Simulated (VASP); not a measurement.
# Quasi-harmonic expansion of Cu (Copper), part 5 of 6

Wanted: volume, bulk modulus and heat capacity of Cu (Copper) against temperature. The start is a cell from a database of measured crystal structures.

VASP 6.6.1; PBEsol; plane waves and PAW (Cu).

So far. Step 10 (Static energy at fixed volume, volume scale 0.98): Little changed from the start: no atom moved by 0.005 Å and no cell edge by 0.1 %.

### 11. Force constants in the supercell, volume scale 0.98

System of this step: Cu (Copper). The cell holds 64 atoms: 64 Cu. Its edges and angles: a = 10.013 Å, b = 10.013 Å, c = 10.013 Å, α = 60.0°, β = 60.0°, γ = 60.0°. It derives from Cu (Copper), repeated 4×4×4.

The input, INCAR:

```
SYSTEM = Cu
PREC = Accurate
ENCUT = 400
EDIFF = 1E-07
NELM = 100
ISMEAR = 1
SIGMA = 0.15
LREAL = Auto
ALGO = Normal
GGA = PS
LASPH = .TRUE.
LWAVE = .FALSE.
LCHARG = .FALSE.
KPAR = 16
IBRION = 6
NSW = 1
NFREE = 2
POTIM = 0.015
ISIF = 0
ADDGRID = .TRUE.
```

The input, POSCAR:

```
Cu
1.0
    0.0000000000      7.0802102136      7.0802102136
    7.0802102136      0.0000000000      7.0802102136
    7.0802102136      7.0802102136      0.0000000000
Cu
64
Direct
    0.0000000000      0.0000000000      0.0000000000
    0.0000000000      0.0000000000      0.2500000000
    0.0000000000      0.0000000000      0.5000000000
    0.0000000000      0.0000000000      0.7500000000
    0.0000000000      0.2500000000      0.0000000000
    0.0000000000      0.2500000000      0.2500000000
    0.0000000000      0.2500000000      0.5000000000
    0.0000000000      0.2500000000      0.7500000000
    0.0000000000      0.5000000000      0.0000000000
    0.0000000000      0.5000000000      0.2500000000
    0.0000000000      0.5000000000      0.5000000000
    0.0000000000      0.5000000000      0.7500000000
    0.0000000000      0.7500000000      0.0000000000
    0.0000000000      0.7500000000      0.2500000000
    0.0000000000      0.7500000000      0.5000000000
    0.0000000000      0.7500000000      0.7500000000
    0.2500000000      0.0000000000      0.0000000000
    0.2500000000      0.0000000000      0.2500000000
    0.2500000000      0.0000000000      0.5000000000
    0.2500000000      0.0000000000      0.7500000000
    0.2500000000      0.2500000000      0.0000000000
    0.2500000000      0.2500000000      0.2500000000
    0.2500000000      0.2500000000      0.5000000000
    0.2500000000      0.2500000000      0.7500000000
    0.2500000000      0.5000000000      0.0000000000
    0.2500000000      0.5000000000      0.2500000000
    0.2500000000      0.5000000000      0.5000000000
    0.2500000000      0.5000000000      0.7500000000
    0.2500000000      0.7500000000      0.0000000000
    0.2500000000      0.7500000000      0.2500000000
    0.2500000000      0.7500000000      0.5000000000
    0.2500000000      0.7500000000      0.7500000000
    0.5000000000      0.0000000000      0.0000000000
    0.5000000000      0.0000000000      0.2500000000
    0.5000000000      0.0000000000      0.5000000000
    0.5000000000      0.0000000000      0.7500000000
    0.5000000000      0.2500000000      0.0000000000
    0.5000000000      0.2500000000      0.2500000000
    0.5000000000      0.2500000000      0.5000000000
    0.5000000000      0.2500000000      0.7500000000
    0.5000000000      0.5000000000      0.0000000000
    0.5000000000      0.5000000000      0.2500000000
    0.5000000000      0.5000000000      0.5000000000
    0.5000000000      0.5000000000      0.7500000000
    0.5000000000      0.7500000000      0.0000000000
    0.5000000000      0.7500000000      0.2500000000
    0.5000000000      0.7500000000      0.5000000000
    0.5000000000      0.7500000000      0.7500000000
    0.7500000000      0.0000000000      0.0000000000
    0.7500000000      0.0000000000      0.2500000000
    0.7500000000      0.0000000000      0.5000000000
    0.7500000000      0.0000000000      0.7500000000
    0.7500000000      0.2500000000      0.0000000000
    0.7500000000      0.2500000000      0.2500000000
    0.7500000000      0.2500000000      0.5000000000
    0.7500000000      0.2500000000      0.7500000000
    0.7500000000      0.5000000000      0.0000000000
    0.7500000000      0.5000000000      0.2500000000
    0.7500000000      0.5000000000      0.5000000000
    0.7500000000      0.5000000000      0.7500000000
    0.7500000000      0.7500000000      0.0000000000
    0.7500000000      0.7500000000      0.2500000000
    0.7500000000      0.7500000000      0.5000000000
    0.7500000000      0.7500000000      0.7500000000
```

The input, KPOINTS:

```
Automatic mesh
0
Gamma
4 4 4
0 0 0
```

The projector-augmented-wave data sets are Cu (PBE family, release 64).

Started as:

```bash
$ mpirun -np 16 vasp_std
```

The program printed:

```text
[... set-up lines as in an earlier step ...]
 entering main loop
       N       E                     dE             d eps       ncg     rms          rms(c)
DAV:   1     0.751297641628E+04    0.75130E+04   -0.22349E+05  6752   0.251E+03
DAV:   2     0.121352396731E+04   -0.62995E+04   -0.60866E+04  6752   0.600E+02
DAV:   3    -0.205727753897E+03   -0.14193E+04   -0.13244E+04  6752   0.292E+02
DAV:   4    -0.342294782767E+03   -0.13657E+03   -0.12672E+03  7080   0.120E+02
[...]
DAV:  14    -0.275576842187E+03    0.61597E-06   -0.27924E-07  5168   0.144E-03    0.663E-04
DAV:  15    -0.275576842035E+03    0.15293E-06   -0.27536E-08  3640   0.753E-04    0.725E-05
DAV:  16    -0.275576841958E+03    0.76339E-07   -0.90520E-09  3640   0.223E-04
   1 F= -.27557684E+03 E0= -.27557782E+03  d E =0.293411E-02
 Found     1 degrees of freedom:
 Finite differences POTIM= 0.01500 DOF=   1
[...]
N       E                     dE             d eps       ncg     rms          rms(c)
DAV:   1    -0.275573893090E+03    0.29489E-02   -0.12722E+00 11250   0.180E+00    0.751E-02
[...]
DAV:   9    -0.275575895815E+03    0.75030E-07   -0.10999E-06 12970   0.881E-03    0.123E-03
DAV:  10    -0.275575895771E+03    0.43219E-07   -0.14031E-07  6426   0.459E-03
   2 F= -.27557590E+03 E0= -.27557687E+03  d E =0.293662E-02
 Finite differences progress:
  Degree of freedom:   1/  1
  Displacement:        1/  2
  Total:               1/  2
[...]
N       E                     dE             d eps       ncg     rms          rms(c)
DAV:   1    -0.275568645524E+03    0.72503E-02   -0.44342E+00 11228   0.331E+00    0.156E-01
DAV:   2    -0.275576505106E+03   -0.78596E-02   -0.83017E-02 16640   0.102E+00    0.199E-01
DAV:   3    -0.275576346660E+03    0.15845E-03   -0.33488E-03 11690   0.541E-01    0.132E-01
DAV:   4    -0.275576143733E+03    0.20293E-03   -0.57165E-04 12936   0.166E-01    0.102E-01
[...]
DAV:   8    -0.275575896308E+03    0.42665E-06   -0.10522E-05 11760   0.303E-02    0.598E-03
DAV:   9    -0.275575895875E+03    0.43362E-06   -0.42247E-06 18448   0.152E-02    0.208E-03
DAV:  10    -0.275575895775E+03    0.99069E-07   -0.49440E-07 11530   0.793E-03
   3 F= -.27557590E+03 E0= -.27557687E+03  d E =0.293653E-02
 Finite differences progress:
  Degree of freedom:   1/  1
  Displacement:        2/  2
  Total:               2/  2
```

Run time: 20 min. Hardware: 16 MPI ranks of AMD EPYC 9R45, shared host; peak memory 50 GiB; 5.3 h of CPU time.

OUTCAR, selected parts (step 11):

```text
 POSITION                                       TOTAL-FORCE (eV/Angst)
 -----------------------------------------------------------------------------------
     -0.01500      0.00000      0.00000         0.125327      0.000000     -0.000000
      1.77005      1.77005      0.00000        -0.015518     -0.017410     -0.000000
      3.54011      3.54011      0.00000        -0.000145     -0.000383     -0.000000
      5.31016      5.31016      0.00000        -0.016239     -0.018431     -0.000000
      1.77005      0.00000      1.77005        -0.015518      0.000000     -0.017410
      3.54011      1.77005      1.77005        -0.000583     -0.000283     -0.000283
      5.31016      3.54011      1.77005        -0.000157     -0.000285      0.000156
      7.08021      5.31016      1.77005         0.002080      0.000048     -0.000048
      3.54011      0.00000      3.54011        -0.000145      0.000000     -0.000383
      5.31016      1.77005      3.54011        -0.000157      0.000156     -0.000285
      7.08021      3.54011      3.54011         0.000135      0.000000     -0.000000
      8.85026      5.31016      3.54011        -0.000190      0.000193     -0.000260
      5.31016      0.00000      5.31016        -0.016239      0.000000     -0.018431
      7.08021      1.77005      5.31016         0.002080     -0.000048      0.000048
[...]
-----------------------------------------------------------------------------------
    total drift:                               -0.000094      0.000001      0.000001

  FREE ENERGIE OF THE ION-ELECTRON SYSTEM (eV)
  ---------------------------------------------------
  free  energy   TOTEN  =      -275.5758957755 eV

  energy  without entropy=     -275.5788323064  energy(sigma->0) =     -275.57687462

[... 1 part as in an earlier step ...]

[... 2 further parts left out ...]
[key lines of the parts left out:]
E-fermi :   8.1657
```

Table of vibrational free energy by temperature:

```tsv
temperature (K)	vibrational free energy (meV/atom)
0	33.7
80	32.3
200	14.9
280	-6.15
400	-47.7
480	-80.6
560	-117
680	-177
760	-219
840	-265
960	-336
1040	-385
1160	-463
1240	-516
```

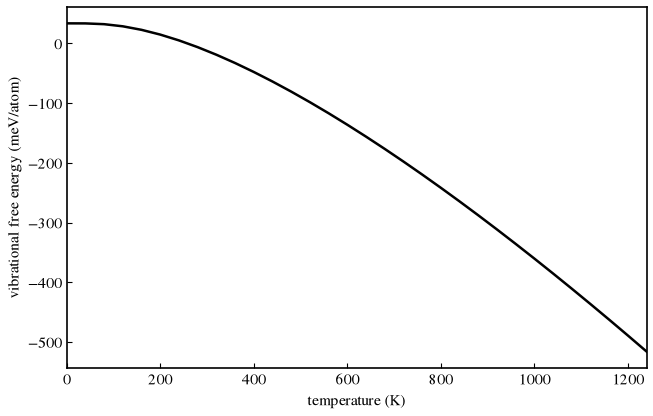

Vibrational free energy against temperature.

### 12. Static energy at fixed volume, volume scale 1.06

System of this step: Cu (Copper). The structure is cubic, space group Fm-3m (No. 225). The conventional cell has a = 3.634 Å, b = 3.634 Å, c = 3.634 Å, α = 90.00°, β = 90.00°, γ = 90.00°. Nearest to Cu lie 12 Cu at 2.57 Å.

The input, INCAR:

```
SYSTEM = Cu
PREC = Accurate
ENCUT = 400
EDIFF = 1E-08
NELM = 100
ISMEAR = 1
SIGMA = 0.15
LREAL = .FALSE.
ALGO = Normal
GGA = PS
NBANDS = 11
LASPH = .TRUE.
LORBIT = 11
LWAVE = .FALSE.
LCHARG = .FALSE.
KPAR = 16
IBRION = 2
NSW = 30
ISIF = 4
EDIFFG = -0.002
```

The input, POSCAR:

```
Cu
1.0
    0.0000000000      1.8169630300      1.8169630300
    1.8169630300      0.0000000000      1.8169630300
    1.8169630300      1.8169630300      0.0000000000
Cu
1
Direct
    0.0000000000      0.0000000000      0.0000000000
```

The input, KPOINTS:

```
Automatic mesh
0
Gamma
16 16 16
0 0 0
```

Started as:

```bash
$ mpirun -np 16 vasp_std
```

The program printed:

```text
[... set-up lines as in an earlier step ...]
 entering main loop
       N       E                     dE             d eps       ncg     rms          rms(c)
DAV:   1     0.359343244652E+02    0.35934E+02   -0.46428E+03  3481   0.137E+03
DAV:   2    -0.449956103626E+01   -0.40434E+02   -0.37397E+02  3262   0.182E+02
DAV:   3    -0.535928398596E+01   -0.85972E+00   -0.85553E+00  3624   0.341E+01
DAV:   4    -0.536473136311E+01   -0.54474E-02   -0.54465E-02  3572   0.234E+00
[...]
DAV:  12    -0.429341624639E+01    0.35607E-07   -0.29361E-08  2542   0.318E-03    0.818E-05
DAV:  13    -0.429341626892E+01   -0.22527E-07   -0.15192E-09  2051   0.463E-04    0.974E-06
DAV:  14    -0.429341627012E+01   -0.11994E-08   -0.19780E-10  1811   0.184E-04
   1 F= -.42934163E+01 E0= -.42933985E+01  d E =-.429342E+01
[...]
reached required accuracy - stopping structural energy minimisation
```

It took 1.8 s on 16 MPI ranks; peak memory 1.6 GiB.

From OUTCAR (step 12):

```text
  Total       -0.6385181     -0.6385181     -0.6385181      0.0000000     -0.0000000      0.0000000
  in kB      -85.2737869    -85.2737869    -85.2737869      0.0000000     -0.0000000      0.0000000
  external PRESSURE =     -85.2737869 kB  Pullay stress =       0.0000000 kB

  FREE ENERGIE OF THE ION-ELECTRON SYSTEM (eV)
  ---------------------------------------------------
  free  energy   TOTEN  =        -4.2934162701 eV

  energy  without entropy=       -4.2933629037  energy(sigma->0) =       -4.29339848

[... 3 parts as in an earlier step ...]

[... 2 further parts left out ...]
[key lines of the parts left out:]
E-fermi :   7.1505
```

### 13. Force constants in the supercell, volume scale 1.06

System of this step: Cu (Copper). The cell holds 64 atoms: 64 Cu. Cell: a = 10.278 Å, b = 10.278 Å, c = 10.278 Å, α = 60.0°, β = 60.0°, γ = 60.0°. It derives from Cu (Copper), repeated 4×4×4.

The input, INCAR:

```
SYSTEM = Cu
PREC = Accurate
ENCUT = 400
EDIFF = 1E-07
NELM = 100
ISMEAR = 1
SIGMA = 0.15
LREAL = Auto
ALGO = Normal
GGA = PS
LASPH = .TRUE.
LWAVE = .FALSE.
LCHARG = .FALSE.
KPAR = 16
IBRION = 6
NSW = 1
NFREE = 2
POTIM = 0.015
ISIF = 0
ADDGRID = .TRUE.
```

The input, POSCAR:

```
Cu
1.0
    0.0000000000      7.2678521200      7.2678521200
    7.2678521200      0.0000000000      7.2678521200
    7.2678521200      7.2678521200      0.0000000000
Cu
64
Direct
    0.0000000000      0.0000000000      0.0000000000
    0.0000000000      0.0000000000      0.2500000000
    0.0000000000      0.0000000000      0.5000000000
    0.0000000000      0.0000000000      0.7500000000
    0.0000000000      0.2500000000      0.0000000000
    0.0000000000      0.2500000000      0.2500000000
    0.0000000000      0.2500000000      0.5000000000
    0.0000000000      0.2500000000      0.7500000000
    0.0000000000      0.5000000000      0.0000000000
    0.0000000000      0.5000000000      0.2500000000
    0.0000000000      0.5000000000      0.5000000000
    0.0000000000      0.5000000000      0.7500000000
    0.0000000000      0.7500000000      0.0000000000
    0.0000000000      0.7500000000      0.2500000000
    0.0000000000      0.7500000000      0.5000000000
    0.0000000000      0.7500000000      0.7500000000
    0.2500000000      0.0000000000      0.0000000000
    0.2500000000      0.0000000000      0.2500000000
    0.2500000000      0.0000000000      0.5000000000
    0.2500000000      0.0000000000      0.7500000000
    0.2500000000      0.2500000000      0.0000000000
    0.2500000000      0.2500000000      0.2500000000
    0.2500000000      0.2500000000      0.5000000000
    0.2500000000      0.2500000000      0.7500000000
    0.2500000000      0.5000000000      0.0000000000
    0.2500000000      0.5000000000      0.2500000000
    0.2500000000      0.5000000000      0.5000000000
    0.2500000000      0.5000000000      0.7500000000
    0.2500000000      0.7500000000      0.0000000000
    0.2500000000      0.7500000000      0.2500000000
    0.2500000000      0.7500000000      0.5000000000
    0.2500000000      0.7500000000      0.7500000000
    0.5000000000      0.0000000000      0.0000000000
    0.5000000000      0.0000000000      0.2500000000
    0.5000000000      0.0000000000      0.5000000000
    0.5000000000      0.0000000000      0.7500000000
    0.5000000000      0.2500000000      0.0000000000
    0.5000000000      0.2500000000      0.2500000000
    0.5000000000      0.2500000000      0.5000000000
    0.5000000000      0.2500000000      0.7500000000
    0.5000000000      0.5000000000      0.0000000000
    0.5000000000      0.5000000000      0.2500000000
    0.5000000000      0.5000000000      0.5000000000
    0.5000000000      0.5000000000      0.7500000000
    0.5000000000      0.7500000000      0.0000000000
    0.5000000000      0.7500000000      0.2500000000
    0.5000000000      0.7500000000      0.5000000000
    0.5000000000      0.7500000000      0.7500000000
    0.7500000000      0.0000000000      0.0000000000
    0.7500000000      0.0000000000      0.2500000000
    0.7500000000      0.0000000000      0.5000000000
    0.7500000000      0.0000000000      0.7500000000
    0.7500000000      0.2500000000      0.0000000000
    0.7500000000      0.2500000000      0.2500000000
    0.7500000000      0.2500000000      0.5000000000
    0.7500000000      0.2500000000      0.7500000000
    0.7500000000      0.5000000000      0.0000000000
    0.7500000000      0.5000000000      0.2500000000
    0.7500000000      0.5000000000      0.5000000000
    0.7500000000      0.5000000000      0.7500000000
    0.7500000000      0.7500000000      0.0000000000
    0.7500000000      0.7500000000      0.2500000000
    0.7500000000      0.7500000000      0.5000000000
    0.7500000000      0.7500000000      0.7500000000
```

The input, KPOINTS:

```
Automatic mesh
0
Gamma
4 4 4
0 0 0
```

Started as:

```bash
$ mpirun -np 16 vasp_std
```

The program printed:

```text
[... set-up lines as in an earlier step ...]
 entering main loop
       N       E                     dE             d eps       ncg     rms          rms(c)
DAV:   1     0.739717857298E+04    0.73972E+04   -0.22632E+05  6752   0.245E+03
DAV:   2     0.115695771248E+04   -0.62402E+04   -0.60396E+04  6752   0.588E+02
DAV:   3    -0.212964389310E+03   -0.13699E+04   -0.12745E+04  6752   0.285E+02
DAV:   4    -0.339936519178E+03   -0.12697E+03   -0.11734E+03  7088   0.116E+02
[...]
DAV:  15    -0.274815276714E+03    0.18334E-06   -0.54436E-08  3712   0.117E-03    0.349E-04
DAV:  16    -0.274815276565E+03    0.14863E-06   -0.17219E-08  3664   0.332E-04    0.272E-05
DAV:  17    -0.274815276562E+03    0.26776E-08   -0.49998E-09  3640   0.280E-04
   1 F= -.27481528E+03 E0= -.27481414E+03  d E =-.341862E-02
 Found     1 degrees of freedom:
 Finite differences POTIM= 0.01500 DOF=   1
[...]
N       E                     dE             d eps       ncg     rms          rms(c)
DAV:   1    -0.274812728730E+03    0.25478E-02   -0.12741E+00 11222   0.180E+00    0.699E-02
[...]
DAV:   9    -0.274814609262E+03    0.10275E-06   -0.97659E-07 14696   0.776E-03    0.117E-03
DAV:  10    -0.274814609217E+03    0.44471E-07   -0.10777E-07  6514   0.390E-03
   2 F= -.27481461E+03 E0= -.27481347E+03  d E =-.341985E-02
 Finite differences progress:
  Degree of freedom:   1/  1
  Displacement:        1/  2
  Total:               1/  2
[...]
N       E                     dE             d eps       ncg     rms          rms(c)
DAV:   1    -0.274807566007E+03    0.70433E-02   -0.44392E+00 11208   0.330E+00    0.146E-01
DAV:   2    -0.274815196927E+03   -0.76309E-02   -0.80006E-02 16696   0.102E+00    0.199E-01
DAV:   3    -0.274815000442E+03    0.19648E-03   -0.32515E-03 11658   0.542E-01    0.124E-01
DAV:   4    -0.274814858687E+03    0.14176E-03   -0.57000E-04 11896   0.141E-01    0.101E-01
[...]
DAV:   8    -0.274814610032E+03    0.79382E-06   -0.85461E-06 11872   0.277E-02    0.720E-03
DAV:   9    -0.274814609311E+03    0.72145E-06   -0.48360E-06 18840   0.168E-02    0.227E-03
DAV:  10    -0.274814609220E+03    0.91066E-07   -0.59824E-07 11680   0.778E-03
   3 F= -.27481461E+03 E0= -.27481347E+03  d E =-.341986E-02
 Finite differences progress:
  Degree of freedom:   1/  1
  Displacement:        2/  2
  Total:               2/  2
```

Elapsed: 19 min, on 16 MPI ranks; peak memory 53 GiB; 5.1 h of CPU time.

From OUTCAR (step 13):

```text
 POSITION                                       TOTAL-FORCE (eV/Angst)
 -----------------------------------------------------------------------------------
     -0.01500      0.00000      0.00000         0.088942      0.000000     -0.000000
      1.81696      1.81696      0.00000        -0.010577     -0.011507     -0.000000
      3.63393      3.63393      0.00000        -0.000010     -0.000113     -0.000000
      5.45089      5.45089      0.00000        -0.011131     -0.012257     -0.000000
      1.81696      0.00000      1.81696        -0.010577      0.000000     -0.011507
      3.63393      1.81696      1.81696        -0.000537     -0.000296     -0.000296
      5.45089      3.63393      1.81696        -0.000189     -0.000311      0.000161
      7.26785      5.45089      1.81696         0.001033      0.000028     -0.000028
      3.63393      0.00000      3.63393        -0.000010      0.000000     -0.000113
      5.45089      1.81696      3.63393        -0.000189      0.000161     -0.000311
      7.26785      3.63393      3.63393         0.000008      0.000000     -0.000000
      9.08482      5.45089      3.63393        -0.000200      0.000176     -0.000279
      5.45089      0.00000      5.45089        -0.011131      0.000000     -0.012257
      7.26785      1.81696      5.45089         0.001033     -0.000028      0.000028
[...]
-----------------------------------------------------------------------------------
    total drift:                               -0.000006     -0.000000     -0.000000

  FREE ENERGIE OF THE ION-ELECTRON SYSTEM (eV)
  ---------------------------------------------------
  free  energy   TOTEN  =      -274.8146092199 eV

  energy  without entropy=     -274.8111893620  energy(sigma->0) =     -274.81346927

[... 1 part as in an earlier step ...]

[... 2 further parts left out ...]
[key lines of the parts left out:]
E-fermi :   7.1504
```

(Continued in part 6 of 6.)

[Lines on the potential files, build, host, timing and source positions are cut from VASP's logs without a mark.]

[Logs are printed without paths, hosts, clocks, repeated set-up lines and the standing remarks that a program may print on its own settings, such as how far it seeks lower states.]

[Hosts, paths, dates, database ids (printed as entryN), source tags and the programs' standing remarks are cut or masked in the printed files.]

[In band tables of VASP the shares of atoms and orbitals are scaled to a sum of 1 inside the atoms' spheres.]
